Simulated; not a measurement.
Run report: Si2H7ClOF2, single-point calculation

The run: single-point calculation of Si2H7ClOF2. Method and program: RKS PBE0-D4/def2-TZVPP.

The geometry is the product side of a reaction. The reaction was set up to form Si1–Cl7, H6–O9 and Si2–H8 and to break Si1–Si2, H6–Cl7 and H8–O9 (atoms counted from 1 in the order of the input); sticks are drawn by distance alone. The geometry comes from this level: PBE0-D4/def2-TZVP.

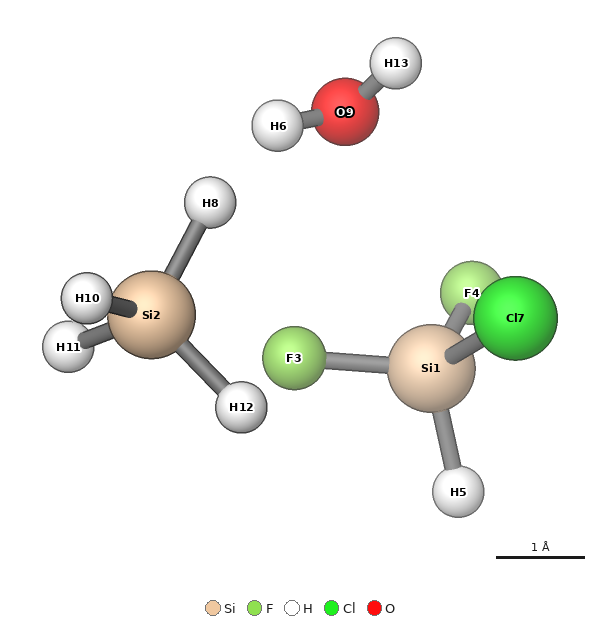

Fig. 1: The input geometry (ball-and-stick view, seen at a tilt; atoms are numbered from 1 in the order of the input).

Key numbers

- outcome: converged
- total energy: −35863.8016 eV
- mean-field energy: −35863.5580 eV
- dispersion energy: −0.2436 eV
- SCF solution under orbital rotations: stable
- HOMO: −8.97 eV
- LUMO: 0.45 eV
- hardware: 4 CPU threads and a GPU, shared host
- wall time: 2.8 s (CPU time 3 s)
- peak memory: 0.85 GiB

Input
```yaml
crystal:
  periodic: [false, false, false]
  atoms:
    - {symbol: Si, position_ang: [-0.988855, 1.935240, -0.437974]}
    - {symbol: Si, position_ang: [1.484674, -1.758257, -0.825423]}
    - {symbol: F, position_ang: [-1.012858, 0.434779, -0.933459]}
    - {symbol: F, position_ang: [-2.278829, 2.259761, 0.399977]}
    - {symbol: H, position_ang: [-0.979416, 2.796408, -1.625178]}
    - {symbol: H, position_ang: [-0.805302, -0.869025, 1.482587]}
    - {symbol: Cl, position_ang: [0.682862, 2.281540, 0.651216]}
    - {symbol: H, position_ang: [1.011050, -1.569230, 0.571829]}
    - {symbol: O, position_ang: [-1.273017, -0.126102, 1.873878]}
    - {symbol: H, position_ang: [2.604583, -2.733342, -0.810803]}
    - {symbol: H, position_ang: [0.374063, -2.284260, -1.654587]}
    - {symbol: H, position_ang: [1.959829, -0.459551, -1.359478]}
    - {symbol: H, position_ang: [-0.778785, 0.091939, 2.667414]}
basis:
  gaussian: {orbitals: def2-TZVPP}
hamiltonian: {xc: pbe0, dispersion: d4}
output: {orbitals: {seedname: orbitals}}
```

Command:
```bash
dft run in.yaml --threads 4 --pin off --events-out ev --progress --plain --max-ram 66560MiB --backend cuda --devices 0, --max-vram 37GiB
```

Log
```
Functional definition: PBE0
  name "PBE0"
  cite "Adamo & Barone, J. Chem. Phys. 110, 6158 (1999) doi:10.1063/1.478522"
  cite "Perdew, Burke & Ernzerhof, Phys. Rev. Lett. 77, 3865 (1996) doi:10.1103/PhysRevLett.77.3865"
  parent pbe
  parameter a = 0.25
  parameter kappa = 0.804
  parameter beta = 0.06672455060314922
  exchange = (1 - a)*pbe_x(kappa = kappa, mu = beta*pi^2/3) + a*exact_x
  correlation = pbe_c(beta = beta)
1783 factors; their error is unknown
mean field evaluation 1: about -35857.2277 eV, gradient 6.5e1 eV
mean field evaluation 2: about -35849.2626 eV, gradient 9.6e1 eV
mean field evaluation 4: about -35863.4617 eV, gradient 1.8e0 eV
mean field evaluation 8: about -35863.4682 eV, gradient 1.9e-1 eV
mean field evaluation 16: about -35863.5579 eV, gradient 5.4e-5 eV
mean field -35863.55792010 eV, -1317.9614443711 hartree, gradient 6.6e-5 eV, S^2 0.000000; 0 other end points of the search recorded, 0 dependent functions left out
reference -35863.55795854 eV, -1317.9614457836 hartree; 39, 39 occupied and 278, 278 virtual orbitals, 1783 factors
Total energy: -35863.80156969 eV, -1317.9703983284 hartree
```

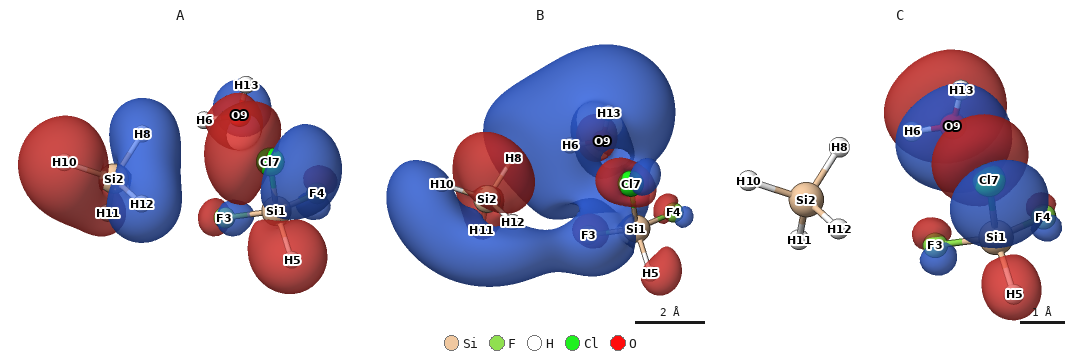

Fig. 2: Three frontier orbitals at ±0.05 Å⁻³ᐟ² (red and blue are the two phases). A is the HOMO−1 (−9.79 eV). Its weight (Hirshfeld) is mainly on Cl7 (40 %), Si2 (20 %) and H10 (10 %). C is the HOMO (−8.97 eV). B is the LUMO (0.45 eV). It lies mainly on Si2 (25 %), H6 (15 %), H13 (15 %), O9 (10 %) and H8 (10 %). The HOMO–LUMO gap is 9.42 eV between the orbital energies.

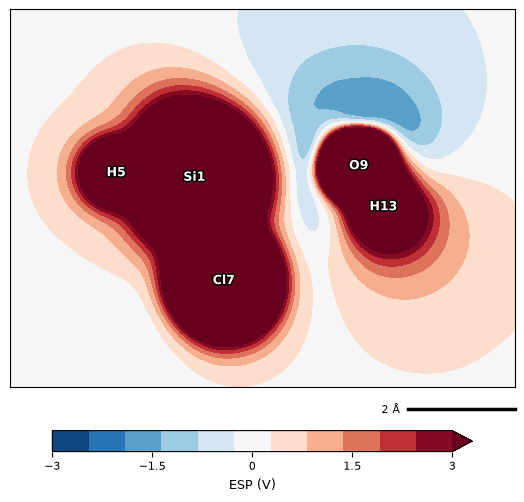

Fig. 3: Molecular electrostatic potential on the plane of atoms H5, Si1 and Cl7. The section cuts through Si, H, Cl and O sites.

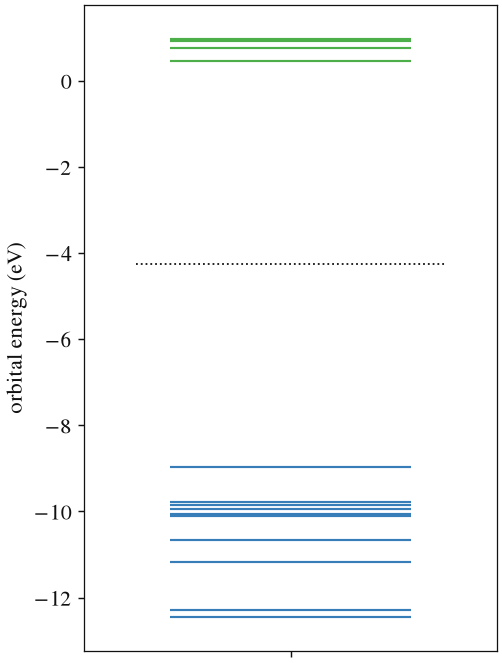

Fig. 4: Orbital energies near the frontier; the dotted line parts filled from empty levels, and levels within 0.02 eV of each other stand side by side. Highest filled −8.97 eV, lowest empty 0.45 eV, 9.42 eV apart.

Hardware used: one NVIDIA H100 GPU, with 4 threads of AMD EPYC 7R13. The machine and GPU were shared with other jobs. The program was a development build.
